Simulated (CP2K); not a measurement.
**revPBE-D3(BJ)/TZV2P-MOLOPT-PBE-GTH (core potential) run of H2CO (formaldehyde)**

Aim: the vertical ionisation energy of H2CO (formaldehyde) at revPBE-D3(BJ)/TZV2P-MOLOPT-PBE-GTH (core potential), from 2 runs. 

Program for the calculation: CP2K 2026.2.

**What was measured.**

NIST CCCBDB quotes, for the gas: vertical ionisation energy 10.88 eV; dipole moment 2.33 D.

How close the calculation comes is told below.

### Step 1. The system as given

H2CO: 4 atoms, total charge 0, spin state singlet. SMILES: `C=O`. The coordinates come from a PBE0-D4/def2-TZVP relaxation.

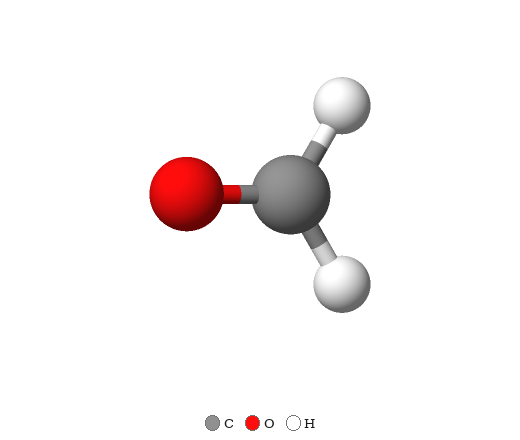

The structure, seen from a chosen angle (carbon grey, oxygen red, hydrogen white).

### Step 2. A single-point energy at revPBE-D3(BJ)/TZV2P-MOLOPT-PBE-GTH (core potential)

job.inp

```
&GLOBAL
 PROJECT job
 RUN_TYPE ENERGY
 PRINT_LEVEL MEDIUM
&END GLOBAL

&FORCE_EVAL
 METHOD Quickstep
 &DFT
  BASIS_SET_FILE_NAME BASIS_MOLOPT_UZH
  POTENTIAL_FILE_NAME POTENTIAL_UZH
  &QS
   METHOD GPW
   EPS_DEFAULT 1.0E-10
  &END QS
  &MGRID
   CUTOFF 400
   REL_CUTOFF 50
   NGRIDS 4
  &END MGRID
  &POISSON
   PERIODIC NONE
   POISSON_SOLVER MULTIPOLE
  &END POISSON
  &SCF
   SCF_GUESS ATOMIC
   EPS_SCF 1.0E-06
   MAX_SCF 150
   ADDED_MOS 5
   &DIAGONALIZATION
    ALGORITHM STANDARD
   &END DIAGONALIZATION
   &MIXING
    METHOD DIRECT_P_MIXING
    ALPHA 0.4
   &END MIXING
  &END SCF
  &XC
   &XC_FUNCTIONAL
    &PBE
     PARAMETRIZATION REVPBE
    &END PBE
   &END XC_FUNCTIONAL
   &VDW_POTENTIAL
    POTENTIAL_TYPE PAIR_POTENTIAL
    &PAIR_POTENTIAL
     TYPE DFTD3(BJ)
     PARAMETER_FILE_NAME dftd3.dat
     REFERENCE_FUNCTIONAL revPBE
     R_CUTOFF 15
    &END PAIR_POTENTIAL
   &END VDW_POTENTIAL
  &END XC
  &PRINT
   &MOMENTS
    PERIODIC F
    REFERENCE COM
    MAX_MOMENT 1
   &END MOMENTS
   &MO ON
    ENERGIES T
    OCCUPATION_NUMBERS T
    NDIGITS 6
    &EACH
     QS_SCF 0
    &END EACH
    ADD_LAST NUMERIC
   &END MO
   &HIRSHFELD OFF
   &END HIRSHFELD
  &END PRINT
 &END DFT
 &SUBSYS
  &CELL
   ABC 8.2 8.7 8.6
   PERIODIC NONE
  &END CELL
  &COORD
   C     -0.002800    -0.002200    -0.003300
   O      0.692000     0.544400     0.801300
   H     -0.544800     0.559700    -0.790500
   H     -0.144300    -1.101900    -0.007500
  &END COORD
  &TOPOLOGY
   &CENTER_COORDINATES
   &END CENTER_COORDINATES
  &END TOPOLOGY
  &KIND C
   BASIS_SET TZV2P-MOLOPT-PBE-GTH-q4
   POTENTIAL GTH-PBE-q4
  &END KIND
  &KIND O
   BASIS_SET TZV2P-MOLOPT-PBE-GTH-q6
   POTENTIAL GTH-PBE-q6
  &END KIND
  &KIND H
   BASIS_SET TZV2P-MOLOPT-PBE-GTH-q1
   POTENTIAL GTH-PBE-q1
  &END KIND
 &END SUBSYS
&END FORCE_EVAL
```

Launch:

```sh
OMP_NUM_THREADS=1 cp2k.psmp job.inp > job.out
```

Output:

```text
CP2K| version string:                                       CP2K version 2026.2
[...]
 GLOBAL| Method name                                                        CP2K
[...]
 GLOBAL| Run type                                                         ENERGY
[...]
 DFT| Spin restricted Kohn-Sham (RKS) calculation                            RKS
 DFT| Multiplicity                                                             1
[...]
 DFT| Charge                                                                   0
[...]
 FUNCTIONAL| PBE:
[...]
 QS| Method:                                                                 GPW
[...]
 QS| Density cutoff [a.u.]:                                                200.0
[...]
 QS| Relative density cutoff [a.u.]:                                        25.0
[...]
                             - Atoms:                                          4
[...]
                             - Spherical basis functions:                     86
[...]
 Number of electrons:                                                         12
[...]
     1 P_Mix/Diag. 0.40E+00    0.6     0.76898234       -22.6515077850 -2.27E+01
[...]
    13 DIIS/Diag.  0.48E-06    0.6     0.00000054       -22.9035741402 -1.72E-11
  *** SCF run converged in    13 steps ***
[...]
  Overlap energy of the core charge distribution:               0.00000105889425
  Self energy of the core charge distribution:                -57.68599045947335
  Core Hamiltonian energy:                                     17.00921703417815
  Hartree energy:                                              23.72528549136332
  Exchange-correlation energy:                                 -5.94897743037359
  Dispersion energy:                                           -0.00310983478836
  Total energy:                                               -22.90357414019959
[...]
                     Mulliken Population Analysis
 #  Atom  Element  Kind  Atomic population                           Net charge
       1     C        1          3.538812                              0.461188
       2     O        2          6.447065                             -0.447065
       3     H        3          1.007309                             -0.007309
       4     H        3          1.006814                             -0.006814
 # Total charge                             12.000000                  0.000000
[...]
  Dipole moment [Debye]
    X= -0.1278398E+01 Y= -0.1005398E+01 Z= -0.1476837E+01  Total=      2.1968552
 ENERGY| Total FORCE_EVAL ( QS ) energy [hartree]            -22.903574140199588
[...]
```

Run time: 8.4 s. Hardware: 1 thread of Arm Neoverse V2, shared host; peak memory 0.55 GiB.

### Step 3. The doublet cation, same level

molecule.xyz

```xyz
4

C     -0.002800    -0.002200    -0.003300
O      0.692000     0.544400     0.801300
H     -0.544800     0.559700    -0.790500
H     -0.144300    -1.101900    -0.007500
```

job.inp

```
&GLOBAL
  PROJECT job
  RUN_TYPE ENERGY
  PRINT_LEVEL MEDIUM
&END GLOBAL

&FORCE_EVAL
  METHOD QS
  &DFT
    BASIS_SET_FILE_NAME BASIS_MOLOPT_UZH
    POTENTIAL_FILE_NAME POTENTIAL_UZH
    CHARGE 1
    MULTIPLICITY 2
    UKS T
    ! Quickstep
    &QS
      METHOD GPW
      EPS_DEFAULT 1.0E-10
    &END QS
    &MGRID
      CUTOFF 400
      REL_CUTOFF 50
      NGRIDS 4
    &END MGRID
    &POISSON
      PERIODIC NONE
      POISSON_SOLVER MULTIPOLE
    &END POISSON
    &SCF
      SCF_GUESS ATOMIC
      EPS_SCF 1.0E-06
      MAX_SCF 40
      &OT
        MINIMIZER DIIS
        PRECONDITIONER FULL_ALL
      &END OT
      &OUTER_SCF
        EPS_SCF 1.0E-06
        MAX_SCF 10
      &END OUTER_SCF
    &END SCF
    &XC
      &XC_FUNCTIONAL
        &PBE
          PARAMETRIZATION REVPBE
        &END PBE
      &END XC_FUNCTIONAL
      &VDW_POTENTIAL
        POTENTIAL_TYPE PAIR_POTENTIAL
        &PAIR_POTENTIAL
          TYPE DFTD3(BJ)
          PARAMETER_FILE_NAME dftd3.dat
          REFERENCE_FUNCTIONAL revPBE
          R_CUTOFF 15
        &END PAIR_POTENTIAL
      &END VDW_POTENTIAL
    &END XC
    ! extra output
    &PRINT
      &MOMENTS
        PERIODIC F
        REFERENCE COM
        MAX_MOMENT 1
      &END MOMENTS
      &MO_CUBES
        NLUMO 1
        NHOMO -1
        WRITE_CUBE F
      &END MO_CUBES
      &HIRSHFELD OFF
      &END HIRSHFELD
    &END PRINT
  &END DFT
  &SUBSYS
    ! vacuum box
    &CELL
      ABC 8.2 8.7 8.6
      PERIODIC NONE
    &END CELL
    &TOPOLOGY
      COORD_FILE_NAME molecule.xyz
      COORD_FILE_FORMAT XYZ
      &CENTER_COORDINATES
      &END CENTER_COORDINATES
    &END TOPOLOGY
    &KIND C
      BASIS_SET TZV2P-MOLOPT-PBE-GTH-q4
      POTENTIAL GTH-PBE-q4
    &END KIND
    &KIND O
      BASIS_SET TZV2P-MOLOPT-PBE-GTH-q6
      POTENTIAL GTH-PBE-q6
    &END KIND
    &KIND H
      BASIS_SET TZV2P-MOLOPT-PBE-GTH-q1
      POTENTIAL GTH-PBE-q1
    &END KIND
  &END SUBSYS
&END FORCE_EVAL
```

Launch:

```sh
OMP_NUM_THREADS=1 cp2k.psmp -i job.inp -o job.out
```

Output (excerpt; [...] marks lines left out):

```text
CP2K| version string:                                       CP2K version 2026.2
[...]
 GLOBAL| Method name                                                        CP2K
[...]
 GLOBAL| Run type                                                         ENERGY
[...]
 DFT| Spin unrestricted (spin-polarized) Kohn-Sham calculation               UKS
 DFT| Multiplicity                                                             2
[...]
 DFT| Charge                                                                   1
[...]
 FUNCTIONAL| PBE:
[...]
 QS| Method:                                                                 GPW
[...]
 QS| Density cutoff [a.u.]:                                                200.0
[...]
 QS| Relative density cutoff [a.u.]:                                        25.0
[...]
                             - Atoms:                                          4
[...]
                             - Spherical basis functions:                     86
[...]
 Number of electrons:                                                          6
[...]
     1 OT DIIS     0.15E+00    0.9     0.10421018       -20.5964205892 -2.06E+01
[...]
    25 OT DIIS     0.15E+00    1.0     0.00000071       -22.5140404065 -4.90E-10
  *** SCF run converged in    25 steps ***
[...]
  Overlap energy of the core charge distribution:               0.00000105889425
  Self energy of the core charge distribution:                -57.68599045947335
  Core Hamiltonian energy:                                     16.48876394687169
  Hartree energy:                                              24.26908374581562
  Exchange-correlation energy:                                 -5.58278886385299
  Dispersion energy:                                           -0.00310983478836
  Total energy:                                               -22.51404040653314
[...]
                     Mulliken Population Analysis
 #  Atom  Element  Kind  Atomic population (alpha,beta) Net charge  Spin moment
       1     C        1         1.674042     1.757012     0.568946    -0.082970
       2     O        2         3.384794     2.620956    -0.005750     0.763839
       3     H        3         0.470590     0.311055     0.218355     0.159535
[...]
  Dipole moment [Debye]
    X= -0.1991764E+01 Y= -0.1565222E+01 Z= -0.2304569E+01  Total=      3.4246290
[...]
 HOMO - LUMO gap [eV] :    4.841786
 ENERGY| Total FORCE_EVAL ( QS ) energy [hartree]            -22.514040406533145
[...]
```

Wall time 27 s (1 thread of Arm Neoverse V2, shared host); peak memory 0.68 GiB.

### Step 4. Outcome

At revPBE-D3(BJ)/TZV2P-MOLOPT-PBE-GTH (core potential):

```
                                          quantity         value
                        singlet H2CO: total energy  -22.90357 Eh
                       singlet H2CO: dipole moment        2.20 D
                         singlet H2CO: HOMO energy      -6.15 eV
                         singlet H2CO: LUMO energy      -2.44 eV
                       singlet H2CO: HOMO–LUMO gap       3.71 eV
                   singlet H2CO: dispersion energy  -8.16 kJ/mol
                      doublet cation: total energy  -22.51404 Eh
doublet cation: HOMO energy (highest over α and β)     -17.46 eV
 doublet cation: LUMO energy (lowest over α and β)     -15.00 eV
                 doublet cation: dispersion energy  -8.16 kJ/mol
                              doublet cation: ⟨S²⟩         0.756
vertical ionisation energy (to the doublet cation)     10.600 eV
```

What this shows: The vertical ionisation energy comes to 10.60 eV (1023 kJ/mol). The negative HOMO energy of the first species, 6.15 eV, lies 4.45 eV below that difference. The measured vertical value is 10.88 eV (NIST CCCBDB): this level is 0.28 eV (2.6 %) too low. At revPBE-D3(BJ)/TZV2P-MOLOPT-PBE-GTH: The measured dipole moment is 2.33 D (NIST CCCBDB); the computed value is 0.13 D (6 %) too low.
